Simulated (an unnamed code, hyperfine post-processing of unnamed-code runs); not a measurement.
## Fermi-contact shifts in Gd2O3

How far does Gd shift the 17O resonances of Gd2O3 at 340 K?

Calculated with the unnamed code; DFT, PBEsol+U, plane-wave PAW, default files (PAW set soft_2), collinear spin, scalar-relativistic.

### Step 1. The starting structure

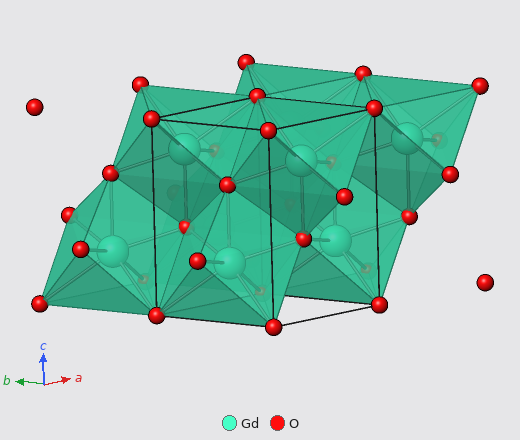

The starting structure, seen from a free direction (gadolinium teal, oxygen red). 2×2×1 cells are drawn. Bonds to atoms that aren't drawn are left out. Some periodic images of atoms are drawn too.

The cell is a computed entry of the Materials Project; it need not be the form that is stable at ambient conditions. The atoms were relaxed beforehand at this level of theory at fixed cell, with all moments parallel.

### Step 2. The ferromagnetic state

With all Gd moments parallel, the spin density at each nucleus is that of the fully magnetised paramagnet. A Hubbard U holds the open shell closer to the ion than the plain functional does, which changes how much spin reaches the ligands.

File input.yaml:

```yaml
crystal:
  lattice:
    - [3.7285259174, 0.0, 0.0]
    - [-1.8642629587, 3.2289981632, 0.0]
    - [0.0, 0.0, 5.89412876]
  atoms:
    - { symbol: Gd, position: [0.3333333333, 0.6666666667, 0.2488205581], spin: 7.0 }
    - { symbol: Gd, position: [0.6666666667, 0.3333333333, 0.7511794419], spin: 7.0 }
    - { symbol: O, position: [0.3333333333, 0.6666666667, 0.6455687201] }
    - { symbol: O, position: [0.6666666667, 0.3333333333, 0.3544312799] }
    - { symbol: O, position: [0.0, 0.0, 0.0] }
magnetization:
  spin_polarized: true
kpoints:
  mp_grid: { grid: [7, 7, 4] }
scf:
  lower_state_search: "off"
  occupations: { method: fermi_dirac, width: 0.02 }
hamiltonian:
  xc: pbesol
  hubbard: [{ species: Gd, l: f, u_eff: 6 }]
output:
  efg:
    contact_densities: true
    quadrupole_moments_barn: { Gd: 1.27, O: -0.02558 }
  forces: false
  write_density: true
  write_potential: true
  elf: true
  volumetric_format: npy
```

Launch:

```sh
$ dft run input.yaml --threads 4 --pin off --max-ram 8192MiB --backend cpu --events-out ev --progress --plain --runs-dir out
```

Numbers of over 12 decimals in the logs are rounded to 6 here.

The log of the run:

```text
[a pick of lines, long numbers rounded; other set-up, energy and force rows are left out]
Functional definition: PBEsol
Crystal: 5 atoms, lattice volume = 70.962 Å³
Basis set: ecut = 420 eV, 1387 PW (Γ)
Symmetry: 12 space group operations
Magnetic group: BNS 164.85 (UNI 1315), of the structure as read, at distance tolerance 4.1e-5 Å
k-points: 28 of 196
Functional: x = pbesol(κ = 0.804, μ = 0.123457), c = pbesol(β = 0.046)
SCF iter   1: F=—  HF=-20141.293171 eV  |F-HF|=—  |Δ(HF+E_count)|=         —  Δρ=2.68e-1 (↑2.52e-1 ↓2.68e-1)  dr2=2.79e0  dr2_m=4.31e1  M=14.000 μB ∫|m|=14.648 μB  β_m=1.00  ethr=3.10e-3  ⟨swp⟩=5.8  Hψ=7838  notcnv=0
preconditioner: auto → Resta (q_TF=auto, 2.607 Å⁻¹)  ε∞=6.2  [insulator: Δε(μ)=2.859 eV  Ē_g=13.718 eV  σ=0.020 eV  W_gap=1.00  n_scr=22 (ndim 8)  ℏωp=31.2 eV  f_vac=0.000  D(μ)=0.00/eV (n_scr^D=0)  ε∞_Penn≈6.2]
SCF iter   2: F=—  HF=-20133.601171 eV  |F-HF|=—  |Δ(HF+E_count)|=    7.69e0  Δρ=3.34e-2 (↑2.59e-2 ↓3.34e-2)  dr2=7.73e-1  dr2_m=2.72e-1  M=14.000 μB ∫|m|=14.330 μB  β_m=1.00  ethr=3.10e-3  ⟨swp⟩=2.6  Hψ=5198  notcnv=0  defer=202
SCF iter   3: F=—  HF=-20140.766280 eV  |F-HF|=—  |Δ(HF+E_count)|=    7.17e0  Δρ=1.38e-2 (↑1.38e-2 ↓9.69e-3)  dr2=3.27e-1  dr2_m=7.84e-3  M=14.000 μB ∫|m|=14.230 μB  β_m=1.00  ethr=1.43e-3  ⟨swp⟩=2.5  Hψ=4000  notcnv=0  defer=202
SCF iter   4: F=—  HF=-20144.557561 eV  |F-HF|=—  |Δ(HF+E_count)|=    3.79e0  Δρ=4.29e-3 (↑4.29e-3 ↓3.03e-3)  dr2=4.35e-2  dr2_m=2.08e-3  M=14.000 μB ∫|m|=14.216 μB  β_m=0.30  ethr=6.05e-4  ⟨swp⟩=3.1  Hψ=5083  notcnv=0  defer=202
SCF iter   5: F=—  HF=-20146.263488 eV  |F-HF|=—  |Δ(HF+E_count)|=    1.71e0  Δρ=3.73e-3 (↑3.73e-3 ↓2.67e-3)  dr2=1.13e-2  dr2_m=2.92e-3  M=14.000 μB ∫|m|=14.212 μB  β_m=0.30  ethr=8.06e-5  ⟨swp⟩=3.1  Hψ=5024  notcnv=0  defer=155
SCF iter   6: F=—  HF=-20147.065950 eV  |F-HF|=—  |Δ(HF+E_count)|=   8.02e-1  Δρ=2.61e-3 (↑2.61e-3 ↓2.48e-3)  dr2=2.89e-3  dr2_m=3.00e-3  M=14.000 μB ∫|m|=14.209 μB  β_m=0.30  ethr=2.10e-5  ⟨swp⟩=2.6  Hψ=4870  notcnv=0  defer=142
SCF iter   7: F=—  HF=-20147.461363 eV  |F-HF|=—  |Δ(HF+E_count)|=   3.95e-1  Δρ=2.18e-3 (↑1.82e-3 ↓2.18e-3)  dr2=4.01e-4  dr2_m=2.54e-3  M=14.000 μB ∫|m|=14.207 μB  β_m=0.30  ethr=5.35e-6  ⟨swp⟩=2.5  Hψ=4803  notcnv=0  defer=142
SCF iter   8: F=—  HF=-20147.656097 eV  |F-HF|=—  |Δ(HF+E_count)|=   1.95e-1  Δρ=1.98e-3 (↑1.52e-3 ↓1.98e-3)  dr2=2.49e-4  dr2_m=1.96e-3  M=14.000 μB ∫|m|=14.205 μB  β_m=0.30  ethr=7.42e-7  ⟨swp⟩=2.5  Hψ=4523  notcnv=0  defer=142
SCF iter   9: F=—  HF=-20147.753584 eV  |F-HF|=—  |Δ(HF+E_count)|=   9.75e-2  Δρ=1.60e-3 (↑1.60e-3 ↓1.50e-3)  dr2=2.56e-5  dr2_m=1.55e-3  M=14.000 μB ∫|m|=14.205 μB  β_m=0.30  ethr=4.62e-7  ⟨swp⟩=2.5  Hψ=4635  notcnv=0  defer=142
SCF iter  10: F=—  HF=-20147.802198 eV  |F-HF|=—  |Δ(HF+E_count)|=   4.86e-2  Δρ=1.27e-3 (↑1.26e-3 ↓1.27e-3)  dr2=6.75e-6  dr2_m=1.04e-3  M=14.000 μB ∫|m|=14.204 μB  β_m=0.30  ethr=4.74e-8  ⟨swp⟩=3.6  Hψ=5540  notcnv=0  defer=142
SCF iter  11: F=—  HF=-20147.826626 eV  |F-HF|=—  |Δ(HF+E_count)|=   2.44e-2  Δρ=1.13e-3 (↑1.13e-3 ↓9.87e-4)  dr2=1.72e-5  dr2_m=7.29e-4  M=14.000 μB ∫|m|=14.204 μB  β_m=0.30  ethr=1.25e-8  ⟨swp⟩=3.4  Hψ=5786  notcnv=0  defer=140
SCF iter  12: F=—  HF=-20147.838841 eV  |F-HF|=—  |Δ(HF+E_count)|=   1.22e-2  Δρ=8.59e-4 (↑8.59e-4 ↓8.05e-4)  dr2=2.65e-6  dr2_m=4.50e-4  M=14.000 μB ∫|m|=14.204 μB  β_m=0.30  ethr=1.25e-8  ⟨swp⟩=3.6  Hψ=5525  notcnv=0  defer=140
SCF iter  13: F=—  HF=-20147.845014 eV  |F-HF|=—  |Δ(HF+E_count)|=   6.17e-3  Δρ=7.17e-4 (↑7.17e-4 ↓6.21e-4)  dr2=7.06e-6  dr2_m=2.91e-4  M=14.000 μB ∫|m|=14.204 μB  β_m=0.30  ethr=4.91e-9  ⟨swp⟩=3.3  Hψ=4858  notcnv=0  defer=140
SCF iter  14: F=—  HF=-20147.848101 eV  |F-HF|=—  |Δ(HF+E_count)|=   3.09e-3  Δρ=5.34e-4 (↑5.34e-4 ↓5.01e-4)  dr2=9.87e-7  dr2_m=1.74e-4  M=14.000 μB ∫|m|=14.205 μB  β_m=0.30  ethr=4.91e-9  ⟨swp⟩=2.6  Hψ=4520  notcnv=0  defer=140
SCF iter  15: F=—  HF=-20147.849648 eV  |F-HF|=—  |Δ(HF+E_count)|=   1.55e-3  Δρ=4.00e-4 (↑3.93e-4 ↓4.00e-4)  dr2=4.63e-8  dr2_m=1.02e-4  M=14.000 μB ∫|m|=14.205 μB  β_m=0.30  ethr=1.85e-10  ⟨swp⟩=8.7  Hψ=11893  notcnv=0
SCF iter  16: F=—  HF=-20147.850427 eV  |F-HF|=—  |Δ(HF+E_count)|=   7.79e-4  Δρ=3.14e-4 (↑2.95e-4 ↓3.14e-4)  dr2=2.05e-7  dr2_m=6.04e-5  M=14.000 μB ∫|m|=14.205 μB  β_m=0.65  ethr=8.58e-11  ⟨swp⟩=5.8  Hψ=9627  notcnv=0
SCF iter  17: F=—  HF=-20147.851223 eV  |F-HF|=—  |Δ(HF+E_count)|=   7.95e-4  Δρ=7.13e-5 (↑7.13e-5 ↓3.01e-5)  dr2=1.25e-6  dr2_m=1.59e-6  M=14.000 μB ∫|m|=14.205 μB  β_m=0.65  ethr=8.58e-11  ⟨swp⟩=4.6  Hψ=6968  notcnv=0
SCF iter  18: F=—  HF=-20147.851222 eV  |F-HF|=—  |Δ(HF+E_count)|=   5.56e-7  Δρ=2.23e-5 (↑1.93e-5 ↓2.23e-5)  dr2=1.15e-7  dr2_m=2.47e-7  M=14.000 μB ∫|m|=14.205 μB  β_m=0.69  ethr=8.58e-11  ⟨swp⟩=3.6  Hψ=5199  notcnv=0
SCF iter  19: F=-20147.851222 eV  HF=-20147.851222 eV  |F-HF|=4.03e-8  |Δ(HF+E_count)|=   1.13e-7  Δρ=9.95e-6 (↑9.95e-6 ↓8.14e-6)  dr2=6.66e-8  dr2_m=3.60e-8  M=14.000 μB ∫|m|=14.205 μB  ethr=8.58e-11  ⟨swp⟩=6.0  Hψ=8142  notcnv=0
SCF 1 converged in 19 iterations: F = -20147.851222 eV  dr2 = 6.66e-8
SCF converged after 19 iterations
Magnetization: 14.0000 μB (34.0000 up, 20.0000 down)
Absolute magnetization: 14.2052 μB (∫|ρ↑−ρ↓|, with the PAW one-centre terms)
Per-site moments (μB) at R_I (Å): [(6.828929, 0.924355), (6.828929, 0.924355), (-0.030651, 0.924355), (-0.030651, 0.924355), (-0.029977, 1.074468)]
Free energy (F): -20147.851222 eV
Fermi energy:    13.709725 eV
--- PAW observables at the nuclei: V_zz in 10²¹ V/m², potentials from the cell's mean, atoms counted from 1 ---
  atom   1  Gd V_zz =   +14.021826   η = 0.0000   by run symmetry: allowed   C_q = +430.5887 MHz
            electrostatic potential = -11778.554498 V   contact ρ = 3977469.048573 e/Å³   contact ρ_s (e/Å³): all electrons +5.745328, valence +77.222339
  atom   2  Gd V_zz =   +14.021826   η = 0.0000   by run symmetry: allowed   C_q = +430.5887 MHz
            electrostatic potential = -11778.554498 V   contact ρ = 3977469.048573 e/Å³   contact ρ_s (e/Å³): all electrons +5.745328, valence +77.222339
  atom   3  O  V_zz =    +0.489496   η = 0.0000   by run symmetry: allowed   C_q = -0.3028 MHz
            electrostatic potential = -629.318450 V   contact ρ = 2143.390678 e/Å³   contact ρ_s (e/Å³): all electrons -0.246468, valence -0.301916
  atom   4  O  V_zz =    +0.489496   η = 0.0000   by run symmetry: allowed   C_q = -0.3028 MHz
            electrostatic potential = -629.318450 V   contact ρ = 2143.390678 e/Å³   contact ρ_s (e/Å³): all electrons -0.246468, valence -0.301916
  atom   5  O  V_zz =    -1.638837   η = 0.0000   by run symmetry: allowed   C_q = +1.0137 MHz
            electrostatic potential = -629.228624 V   contact ρ = 2143.904387 e/Å³   contact ρ_s (e/Å³): all electrons -0.087071, valence -0.145239
--- Band table (eV; the first three rows and the last of 56) ---
  k-point 0 ↑: bands = ["-30.8315", "-30.7639", "-9.2078", "-8.1174", "-8.1174", "-8.0028", "-8.0028", "-7.9952", "-4.5560", "-4.2695", "-2.9025", "6.4232", "6.4911", "6.4911", "6.5227", "6.5227", "6.6062", "6.6062", "6.6130", "6.6148", "6.6148", "6.6360", "6.6490", "6.7086", "6.7137", "8.9874", "8.9874", "9.0064", "9.0361", "9.0361", "9.7208", "11.4215", "11.4215", "11.8229", "15.7916", "16.3508", "16.3508", "16.8028", "18.6056", "18.8209", "18.8209"]
  k-point 1 ↑: bands = ["-30.8218", "-30.7737", "-9.0917", "-8.1986", "-8.1023", "-8.1023", "-8.0181", "-8.0181", "-4.4039", "-4.1729", "-3.0482", "6.4569", "6.4789", "6.4789", "6.4975", "6.4975", "6.5718", "6.5952", "6.6299", "6.6299", "6.6472", "6.6472", "6.7094", "6.7129", "6.7454", "8.5837", "8.6062", "8.6062", "9.4105", "9.4105", "10.1350", "11.3801", "11.4252", "11.4252", "16.4569", "16.6187", "16.6187", "16.9974", "18.4717", "18.4717", "18.8026"]
  k-point 2 ↑: bands = ["-30.8015", "-30.7941", "-8.8955", "-8.4746", "-8.0767", "-8.0767", "-8.0440", "-8.0440", "-4.3402", "-3.9136", "-3.2758", "6.4738", "6.4738", "6.4757", "6.4757", "6.5132", "6.5438", "6.5561", "6.6538", "6.6538", "6.6697", "6.6697", "6.7110", "6.7113", "6.8142", "8.3006", "8.4388", "8.4388", "9.5636", "9.5636", "10.5116", "10.8849", "11.4392", "11.4392", "16.9565", "16.9835", "16.9835", "17.6574", "18.0505", "18.0505", "18.5326"]
  k-point 27 ↓: bands = ["-27.7071", "-27.7047", "-7.8036", "-7.7131", "-6.5433", "-6.2898", "-5.9716", "-5.9580", "-3.2087", "-2.4646", "-2.4374", "8.4272", "8.7407", "9.3790", "9.8195", "10.1588", "10.5923", "10.9075", "10.9876", "11.2424", "16.5525", "17.1717", "17.4252", "17.6281", "17.7214", "17.8097", "17.8246", "17.8356", "17.8509", "17.8647", "17.9260", "17.9485", "18.0401", "18.0627", "18.1913", "18.2706", "18.9632", "19.1554", "19.1627", "21.1465", "21.2022"]
Occupation matrices written to <dir>
```

The job ended after 12 s (4 threads of Arm Neoverse N1, shared host; peak memory 0.56 GiB).

The cell holds 14.00 μB on 2 Gd, so S = 3.50. The contact field is B = (2μ₀/3) μB ρ_s, 7.769 T for 1 e/Å³, and A_iso = γB/(2πS) sums over all ions. The valence part leaves out the polarisation of the shells that the files keep in the core (H has none; for Li and Na most or all inner electrons count as valence):

| site | atom | atoms in cell | links to Gd | field (T) | valence part (T) | A_iso (MHz) |
| --- | --- | --- | --- | --- | --- | --- |
| O(1) | 3 | 2 | bonded to 4 Gd at 2.24 to 2.34 Å | -1.91 | -2.35 | 3.16 |
| O(2) | 5 | 1 | bonded to 6 Gd at 2.60 Å | -0.676 | -1.13 | 1.12 |

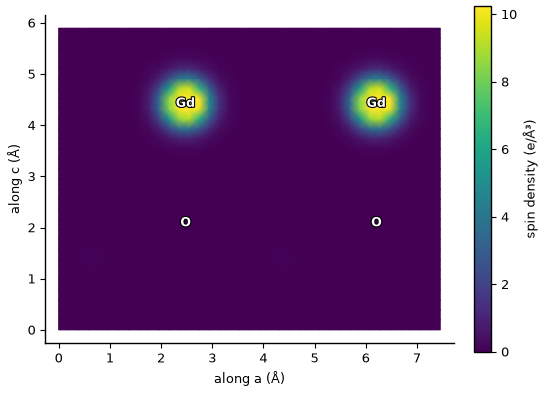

Spin density in the ac plane at fractional y = 0.333, with atoms of Gd and O within 0.2 Å of it.

### Step 3. One ion reversed at a time

Above the ordering point the moments are not free: their couplings set the Weiss constant, which scales every shift. Reversing one ion measures these couplings, and shows at once how much of each shift that ion sends.

input.yaml, the sections that differ from step 2:

```yaml
crystal:
  lattice:
    - [3.7285259174, 0.0, 0.0]
    - [-1.8642629587, 3.2289981632, 0.0]
    - [0.0, 0.0, 5.89412876]
  atoms:
    - { symbol: Gd, position: [0.3333333333, 0.6666666667, 0.2488205581], spin: -6.8 }
    - { symbol: Gd, position: [0.6666666667, 0.3333333333, 0.7511794419], spin: 6.8 }
    - { symbol: O, position: [0.3333333333, 0.6666666667, 0.6455687201] }
    - { symbol: O, position: [0.6666666667, 0.3333333333, 0.3544312799] }
    - { symbol: O, position: [0.0, 0.0, 0.0] }
output:
  efg:
    contact_densities: true
    quadrupole_moments_barn: { Gd: 1.27, O: -0.02558 }
  forces: false
# magnetization, kpoints, scf, hamiltonian: as in step 2
```

The log of the run:

```text
[a pick of lines, long numbers rounded; other set-up, energy and force rows are left out]
[...]
atom   1  Gd V_zz =   +14.011113   η = 0.0000   by run symmetry: allowed   C_q = +430.2598 MHz
[...]
atom   2  Gd V_zz =   +14.011113   η = 0.0000   by run symmetry: allowed   C_q = +430.2598 MHz
[...]
atom   3  O  V_zz =    +0.496121   η = 0.0000   by run symmetry: allowed   C_q = -0.3069 MHz
[...]
atom   4  O  V_zz =    +0.496121   η = 0.0000   by run symmetry: allowed   C_q = -0.3069 MHz
[...]
atom   5  O  V_zz =    -1.624809   η = 0.0000   by run symmetry: allowed   C_q = +1.0050 MHz
[...]
Occupation matrices written to <dir>
```

Run time: 20 s. Hardware: 4 threads; peak memory 0.48 GiB.

The parallel state has -20147.8512 eV at zero smearing. Each flip reverses one ion with all its periodic images. It gives an energy and, by half the change of the contact field, the share of that set of ions in each shift at 340 K (ppm; atoms of one site can get unlike shares):

| atom reversed | energy (eV) | change (meV) | O(1) | O(2) |
| --- | --- | --- | --- | --- |
| Gd1 | -20147.8550 | -3.8 | -9690 / -1660 | -2000 |

In mean-field theory Θ = ΔE (S + 1) / (6 S k_B): Θ = -9 K. Couplings between an ion and its own images are missing, and in this cell images lie no farther than 1.2 times the shortest distance between magnetic ions, so couplings that may matter are lost and this Θ is not relied on. Θ = 0 is used for the shifts.

### Step 4. Other levels of theory

Spin transfer to the ligands hangs on how far the functional delocalises the open shell, so other levels show how much the fields depend on it.

Contact fields (T) with all moments parallel; times on 4 threads of Arm Neoverse N1, shared host.

| level | moment (μB) | time | O(1) | O(2) |
| --- | --- | --- | --- | --- |
| PBEsol +U Gd 6 eV | 14.00 | 12 s | -1.91 | -0.676 |
| LDA +U Gd 6 eV | 14.00 | 9.7 s | -2.04 | -0.777 |
| PBEsol | 14.00 | 9.2 s | -1.26 | -5.6e-5 |

### Step 5. Scaling to the paramagnet

The shift is δ = B · g μB (S + 1) / (3 k_B (T − Θ)) with g = 2; at 340 K and Θ = 0 K one tesla gives 5927 ppm. The anisotropy is a sum over point dipoles on the Gd ions, scaled alike; on atoms bound to Gd, spin in their own p shell adds an anisotropy that this leaves out.

| site | nucleus | δ_iso (ppm) | reduced anisotropy (ppm) | asymmetry |
| --- | --- | --- | --- | --- |
| O(1) | 17O | -11300 | -1260 | 0.00 |
| O(2) | 17O | -4010 | -599 | 0.00 |

The reduced anisotropy is δ_zz − δ_iso, with zz the principal value farthest from δ_iso. The flips give a small Θ, as is common among 4f⁷ ions.

### Step 6. Summary of results

```yaml
spin_of_gd: 3.50
weiss_constant_mean_field_rough_not_used: -9 K
17o_contact_shift_at_340_k_theta_0_k: -11300, -4010 ppm
```

At 340 K the Gd moments shift 17O on O(1) by -11300 ppm and 17O on O(2) by -4010 ppm, scaled with a pure Curie law. No measured Weiss constant is at hand, and the one from single flips is too rough to scale with, so the shifts are given for a pure Curie law; each 30 K of Θ would move them by about 9 %. The flip reverses only 6 of the 12 nearest couplings; if all are alike and farther ones are small, Θ would be near -19 K, and at 340 K every shift would be 0.95 times the value at Θ = 0. The calculated Θ of -9 K would multiply them by 0.97. Over the levels shown that keep the moment, the field at O(1) runs from -2.04 T (LDA +U Gd 6 eV) to -1.26 T (PBEsol). 2 further runs of this session (trial settings, or flips that did not finish) are not shown. All this holds only well above the ordering temperature and the strongest exchange, neither of which is computed. The orbital (chemical) shift and the pseudocontact shift from g anisotropy are not included. The contact density that the log prints at Gd itself is not to be used: it has the opposite sign to measured fields of 4f⁷ ions. Fields at its neighbours can be tens of per cent off. For anions bound to the magnetic ion the point-dipole anisotropy lacks the spin in their own p orbitals, and their lines are broad and relax fast. On O(2) total and valence fields differ by over a quarter of the total (by up to 0.67 times the total); that core part hangs on the functional and on the program's treatment of the cores, and where it exceeds the total neither size nor sign of the shift is settled. The dipole sum is for a spherical crystallite; bulk susceptibility, which broadens real lines, and quadrupolar couplings are left out.

[Logs are printed without paths, hosts, clocks, repeated set-up lines and the standing remarks that a program may print on its own settings, such as how far it seeks lower states.]

[Hosts, paths, dates, database ids (printed as entryN), source tags and the programs' standing remarks are cut or masked in the printed files.]
